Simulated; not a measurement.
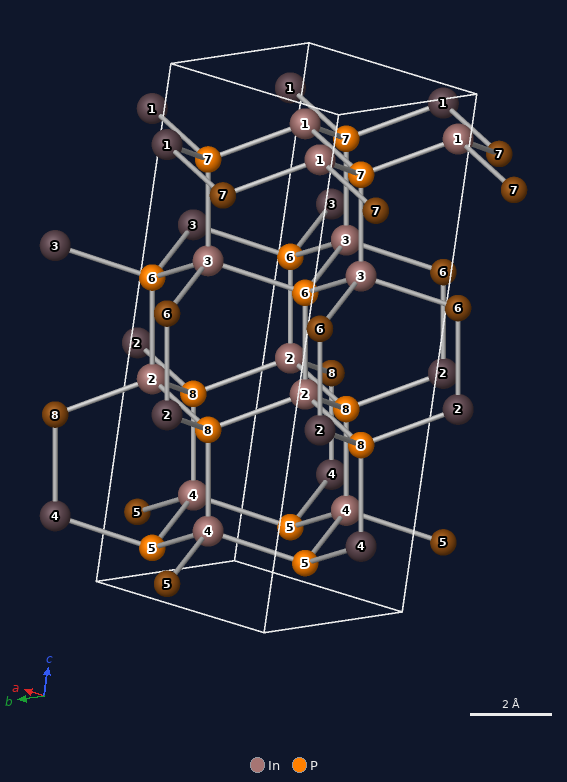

The structure as given in the input (ball-and-stick view of the cell 2 times as large as that of the calculation, set on its symmetry axes, seen at an oblique angle; neighbours outside the cell are drawn fainter; atoms are numbered from 1 in the order of the input). An atom can appear more than once, as a periodic image.

Single-point calculation, with input and output: InP

System: InP (Cm, 8 atoms in the cell).
Method: DFT PBE, scalar-relativistic, plane waves, PAW, PAW set soft_1, no spin polarisation.

The structure derives from a Materials Project entry. Figures and captions count atoms from 1; the log counts them from 0 in places.

Input file
```yaml
crystal:
  lattice:
    - [-4.2076724469, 0.0, 0.0]
    - [-2.1038362235, -3.6439512298, 0.0]
    - [-3.5063937058, -2.0244173499, 13.8048424396]
  atoms:
    - { symbol: In, position: [0.1631667134, 0.1631667134, 0.9062999158] }
    - { symbol: In, position: [0.4409444912, 0.4409444912, 0.4062999158] }
    - { symbol: In, position: [-0.031277731, -0.031277731, 0.6562999158] }
    - { symbol: In, position: [0.2465000468, 0.2465000468, 0.1562999158] }
    - { symbol: P, position: [0.6146107866, 0.6146107866, 0.0937005842] }
    - { symbol: P, position: [0.3368330088, 0.3368330088, 0.5937005842] }
    - { symbol: P, position: [-0.1353892134, -0.1353892134, 0.8437005842] }
    - { symbol: P, position: [0.1423885643, 0.1423885643, 0.3437005842] }
basis:
  ecutwfc: 420
kpoints:
  mp_grid: { grid: [9, 9, 3] }
hamiltonian:
  xc: pbe
  pseudopotentials: { kind: paw, paw: { folder: soft_1 } }
scf:
  occupations: { method: gaussian, width: 0.05 }
output:
  forces: true
  stress: true
  eigenvalues: true
  write_density: true
  write_potential: true
  elf: true
  volumetric_format: npy
```

Launched with:
```bash
dft run input.yaml --threads 2 --pin off --max-ram 4096MiB --backend cpu --events-out ev --progress --plain --runs-dir out
```

Log
```
Engine: dft, aarch64-unknown-linux-gnu
Pseudopotentials: kind: paw
Pseudopotential: In, paw, valence charge 13, recommended cutoff 420 eV (normal), [file]
Pseudopotential: P, paw, valence charge 5, recommended cutoff 420 eV (normal), [file]
Functional definition: PBE
  parameter kappa = 0.804
  parameter beta = 0.06672455060314922
  exchange = pbe_x(kappa = kappa, mu = beta*pi^2/3)
  correlation = pbe_c(beta = beta)
Crystal: 8 atoms, lattice volume = 211.663 Å³
Basis set: ecut = 420 eV, 4083 PW (Γ), exchange–correlation on 60×60×200 points (8 copies of the dense FFT grid, shifted against one another)
Bands: 44, of which v1, the nominal top of the filled ones, is band 36 counted from 1 (35 counted from 0)
Symmetry: 2 space group operations
Space group: Cm (ITA 8), of the structure as read, at distance tolerance 6.0e-5 Å
k-points: 70 of 243 (time reversal used)
Non-local potential: In, projectors of the file, l = 0: 2, l = 1: 2, l = 2: 2, l = 3: 1
Non-local potential: P, projectors of the file, l = 0: 2, l = 1: 2, l = 2: 1
PAW form: soft (Blöchl's): semilocal exchange-correlation on the pseudo side does not see the compensation charge
PAW one-centre angular grid: In, 590 points (default); XC on 64 Gauss nodes
PAW one-centre angular grid: P, 110 points (default); XC on 64 Gauss nodes
Initial density: superposition of atomic densities (chi_scale 0.1, normalization cell, long waves kept (reshape's long-wave potential 0.00 eV rms))
Initial wavefunctions: pseudopotential atomic-orbital guess
Functional: x = pbe(κ = 0.804, μ = 0.2195149727645171), c = pbe(β = 0.06672455060314922)
SCF iter   1: F=—  HF=-25416.189936 eV  |F-HF|=—  |Δ(HF+E_count)|=         —  Δρ=3.32e-2  dr2=3.98e0  ethr=3.10e-3  ⟨swp⟩=9.5  Hψ=14555  notcnv=0
preconditioner: auto → Resta (q_TF=auto, 2.279 Å⁻¹)  ε∞=3.9  [insulator: Δε(μ)=0.307 eV  Ē_g=12.731 eV  σ=0.050 eV  W_gap=1.00  n_scr=48 (ndim 8)  ℏωp=21.7 eV  f_vac=0.000  D(μ)=0.00/eV (n_scr^D=0)  ε∞_Penn≈3.9]
SCF iter   2: F=—  HF=-25415.302761 eV  |F-HF|=—  |Δ(HF+E_count)|=   8.87e-1  Δρ=1.72e-2  dr2=6.76e-1  ethr=3.10e-3  ⟨swp⟩=2.7  Hψ=4806  notcnv=0  defer=207
SCF iter   3: F=—  HF=-25415.217386 eV  |F-HF|=—  |Δ(HF+E_count)|=   8.54e-2  Δρ=4.99e-3  dr2=7.45e-2  ethr=9.38e-4  ⟨swp⟩=2.2  Hψ=3997  notcnv=0  defer=207
SCF iter   4: F=—  HF=-25415.224602 eV  |F-HF|=—  |Δ(HF+E_count)|=   7.22e-3  Δρ=1.41e-3  dr2=1.96e-2  ethr=1.03e-4  ⟨swp⟩=2.8  Hψ=4099  notcnv=0  defer=207
SCF iter   5: F=—  HF=-25415.226094 eV  |F-HF|=—  |Δ(HF+E_count)|=   1.49e-3  Δρ=5.98e-4  dr2=1.86e-3  ethr=2.72e-5  ⟨swp⟩=1.9  Hψ=3737  notcnv=0  defer=207
SCF iter   6: F=—  HF=-25415.227601 eV  |F-HF|=—  |Δ(HF+E_count)|=   1.51e-3  Δρ=2.73e-4  dr2=2.52e-4  ethr=2.58e-6  ⟨swp⟩=2.8  Hψ=5896  notcnv=0  defer=205
SCF iter   7: F=—  HF=-25415.227843 eV  |F-HF|=—  |Δ(HF+E_count)|=   2.41e-4  Δρ=6.25e-5  dr2=3.79e-5  ethr=3.50e-7  ⟨swp⟩=3.0  Hψ=5652  notcnv=0  defer=205
SCF iter   8: F=—  HF=-25415.227779 eV  |F-HF|=—  |Δ(HF+E_count)|=   6.37e-5  Δρ=2.76e-5  dr2=3.47e-6  ethr=5.27e-8  ⟨swp⟩=2.1  Hψ=3871  notcnv=0  defer=205
SCF iter   9: F=—  HF=-25415.227784 eV  |F-HF|=—  |Δ(HF+E_count)|=   4.47e-6  Δρ=7.98e-6  dr2=2.22e-7  ethr=4.81e-9  ⟨swp⟩=2.2  Hψ=4394  notcnv=0  defer=205
SCF iter  10: F=-25415.227784 eV  HF=-25415.227784 eV  |F-HF|=9.33e-9  |Δ(HF+E_count)|=   6.17e-7  Δρ=2.54e-6  dr2=2.70e-8  ethr=1.39e-10  ⟨swp⟩=21.4  Hψ=26333  notcnv=0
SCF 1 converged in 10 iterations: F = -25415.227784 eV  dr2 = 2.70e-8
  greatest PAW one-centre occupation: 0.983 electrons in one spin orbital (limit 2), on the In atom at site 0 (counted from 0), in its partial waves of l = 2
```

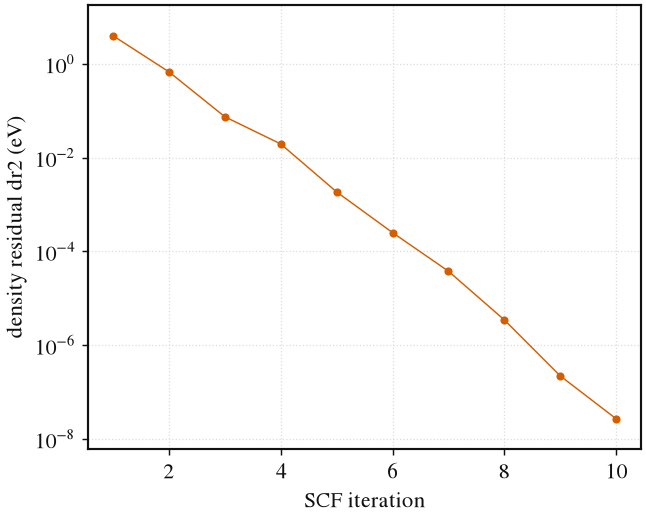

Convergence of the self-consistent field: density residual dr2 against the SCF iteration. The residual falls at every step.

```
SCF converged after 10 iterations
Free energy (F): -25415.227784 eV
Harris-Foulkes:  -25415.227784 eV  (|F-HF|=9.33e-9)
Internal energy: -25415.227618 eV  (E = F + TS)
E sigma→0 (E₀):  -25415.227701 eV
Entropy (-TS):   -0.000167 eV (-0.021 meV/atom)
Fermi energy:    6.709286 eV
--- Per-component energies (eV) ---
  E_band       = -241.978257
  E_kinetic    = 1142.226375
  E_local      = -5414.069685  (includes V_loc(G=0)·N_el)
  E_nonlocal   = 1438.538598
  E_hartree    = 2164.966335
  E_xc         = -858.344907
  E_vxc        = -595.174011  (∫ρ·V_xc dr)
  E_paw        = -19072.805024  (= ΣΔE_a)
  E_vpaw       = -1143.435762  (= ΣTr[D̂ρ^β])
  E_aug_tail   = 0.000564  (compensation charges beyond the density's cutoff)
  E_ewald      = -4815.739874
  E_smearing   = -0.000167  (= −TS)
  E_closure    = -0.000000  (closes the sum)
  Σ components = -25415.227784   (vs F -25415.227784, Δ=0.00e0)
--- Forces (eV/Å), atoms counted from 1 ---
  atom   1  In    -0.01545518    -0.00892305     0.37216086
  atom   2  In    -0.01460608    -0.00843282    -0.16429053
  atom   3  In    -0.08270329    -0.04774877    -0.24603467
  atom   4  In    -0.22247249    -0.12844455     0.19723861
  atom   5  P      0.43449849     0.25085782    -0.55576164
  atom   6  P     -0.01182935    -0.00682968     0.12549753
  atom   7  P     -0.13292868    -0.07674641     0.03378059
  atom   8  P      0.04549647     0.02626740     0.23739202
  max |Σ_I F_I| component: 1.72e-5 eV/Å
--- Stress (GPa, compression-positive) ---
       -0.472557       0.659336       0.910086
        0.659336      -1.233892       0.525438
        0.910085       0.525438       0.873827
  P = ⅓ Tr σ = -0.2775 GPa (-2.775 kbar)
--- Band table (eV; the first three rows and the last of 70) ---
  k-point 0: bands = ["-8.2224", "-8.1834", "-8.1733", "-8.0953", "-8.0856", "-7.7733", "-7.6918", "-7.6867", "-7.5929", "-7.5869", "-7.5805", "-7.5140", "-7.5117", "-7.5107", "-7.4579", "-7.4462", "-7.4050", "-7.4028", "-7.3396", "-7.3390", "-4.8131", "-4.2209", "-3.9791", "-3.1530", "1.0780", "2.9391", "3.4486", "5.3753", "5.4135", "5.7491", "5.8292", "6.1401", "6.2205", "6.3837", "6.4591", "6.5159", "6.7461", "7.6486", "8.0360", "8.2664", "10.3223", "10.3668", "10.4260", "10.6780"]
  k-point 1: bands = ["-8.2224", "-8.1834", "-8.1733", "-8.0953", "-8.0856", "-7.7733", "-7.6918", "-7.6867", "-7.5930", "-7.5869", "-7.5805", "-7.5140", "-7.5117", "-7.5107", "-7.4579", "-7.4462", "-7.4050", "-7.4028", "-7.3396", "-7.3390", "-4.7811", "-4.3864", "-3.7407", "-3.2735", "1.3282", "2.1966", "4.3024", "5.3593", "5.3987", "5.6085", "5.8275", "5.8304", "6.0978", "6.1581", "6.5195", "6.5211", "7.1629", "7.7176", "8.0539", "8.2154", "10.2797", "10.2988", "10.3519", "10.7787"]
  k-point 2: bands = ["-8.2290", "-8.1804", "-8.1719", "-8.0932", "-8.0864", "-7.7723", "-7.6954", "-7.6843", "-7.5976", "-7.5854", "-7.5797", "-7.5237", "-7.5056", "-7.5042", "-7.4570", "-7.4414", "-7.4062", "-7.4032", "-7.3424", "-7.3386", "-4.6985", "-4.1275", "-3.8554", "-3.0669", "1.1491", "2.7857", "3.4388", "4.5986", "4.9233", "5.2297", "5.3764", "5.5533", "5.6540", "5.9853", "6.3621", "6.6465", "7.4815", "8.3108", "8.6519", "8.8721", "9.7190", "10.3906", "10.5809", "10.7478"]
  k-point 69: bands = ["-8.2955", "-8.1548", "-8.1482", "-8.1076", "-8.0545", "-7.8169", "-7.6853", "-7.6503", "-7.6430", "-7.6005", "-7.5703", "-7.5495", "-7.4955", "-7.4745", "-7.4348", "-7.4196", "-7.4063", "-7.3863", "-7.3579", "-7.3238", "-3.3626", "-2.9403", "-2.6872", "-2.3177", "0.6868", "0.9800", "1.1873", "1.6712", "3.3225", "3.8006", "4.1598", "4.4332", "4.6889", "4.9257", "5.0976", "5.6610", "7.4306", "8.6311", "9.0718", "9.1118", "9.7756", "10.1508", "10.3379", "10.9250"]
```

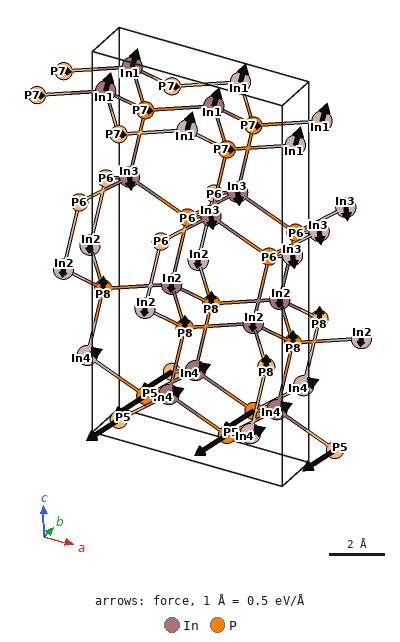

Forces on the atoms as black arrows (ball-and-stick view of the cell 2 times as large as that of the calculation, set on its symmetry axes, seen slightly off an axis; neighbours outside the cell are drawn fainter; atoms are numbered from 1 in the order of the input). The largest act on P5 (0.75 eV/Å); In1 (0.37 eV/Å); In4 (0.32 eV/Å); In3 (0.26 eV/Å), among others. The geometry is not a stationary point of this energy.

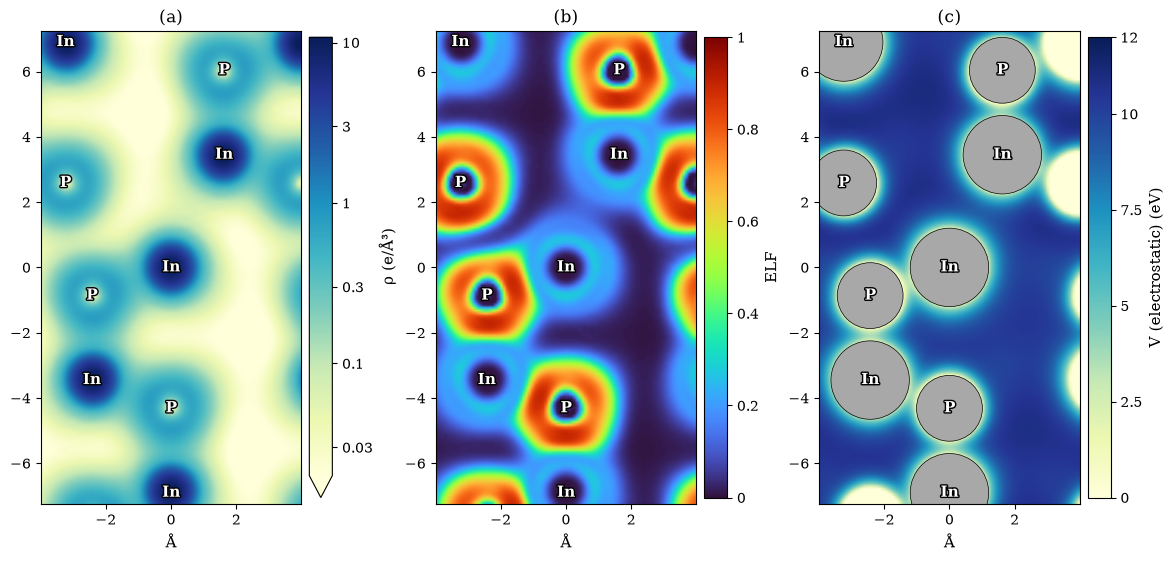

(a) valence charge density (pseudo); (b) ELF; (c) electrostatic potential (local pseudopotential plus Hartree) felt by an electron on the (010) plane of the conventional cell. Grey discs, where drawn, cover atomic cores. The section cuts through In and P sites. In–P (2.58 Å): the density is about 0.43 e/Å³ at the midpoint; the ELF is about 0.55 at the midpoint. Away from the nuclei the density in this plane falls to 0.009 e/Å³ at its lowest. Outside the cores the potential energy rises away from the atoms and is highest about 2.5 Å from the nearest atoms; outside the discs it spans about 10 eV, and its zero is arbitrary. In a PAW calculation such maps are meaningful between the atoms, not at the nuclei.

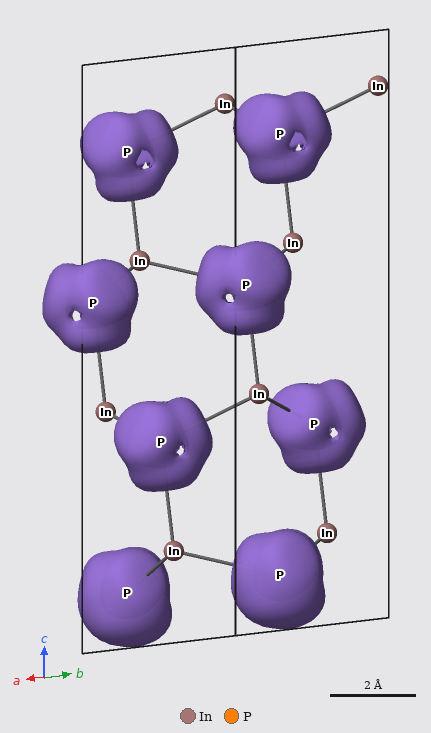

Isosurface of the ELF at 0.75 (purple), seen along [110]. Only the valence region is drawn (cores and ρ < 0.01 e/Å³ removed). Sticks mark near contacts. The outline is the cell set on symmetry axes. Profiles from the grid: In–P (2.58 Å): the ELF is about 0.55 at the midpoint.

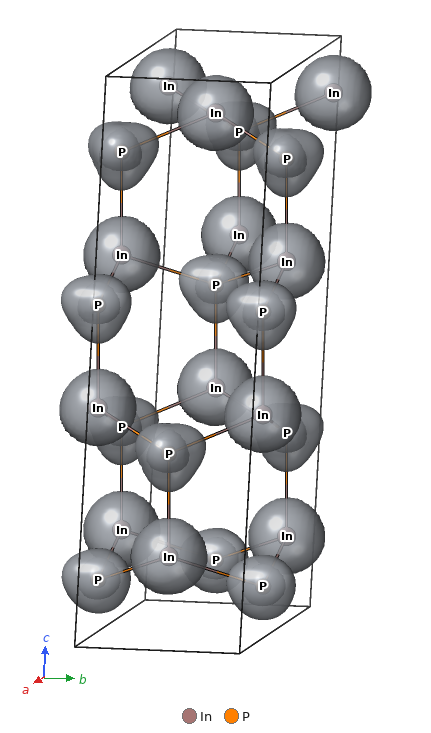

Isosurface of the valence electron density at 0.6 e/Å³ (grey), seen slightly off an axis. Sticks mark near contacts. The outline is the cell set on symmetry axes. At this value the density breaks into separate islands; it holds about 60 % of the electrons treated as valence (semicore included). It is pinched off along the In–P (2.58 Å) contacts. On the grid the lowest density along these lines, outside the cores, is 0.43 e/Å³ (In–P, 2.58 Å).

Key numbers

```tsv
quantity	value
outcome	converged
space group (tolerance 0.01 Å)	Cm (8)
electrons treated	72
free energy	−25415.2278 eV
Fermi energy	6.709 eV
gap on the k-point mesh	0.10 eV
pressure	−0.28 GPa
largest force (length of the vector)	0.749 eV/Å
hardware	2 threads of Arm Neoverse V1, 24 GiB of memory available, shared host
wall time	47 s (CPU time 93 s)
peak memory	0.68 GiB
```
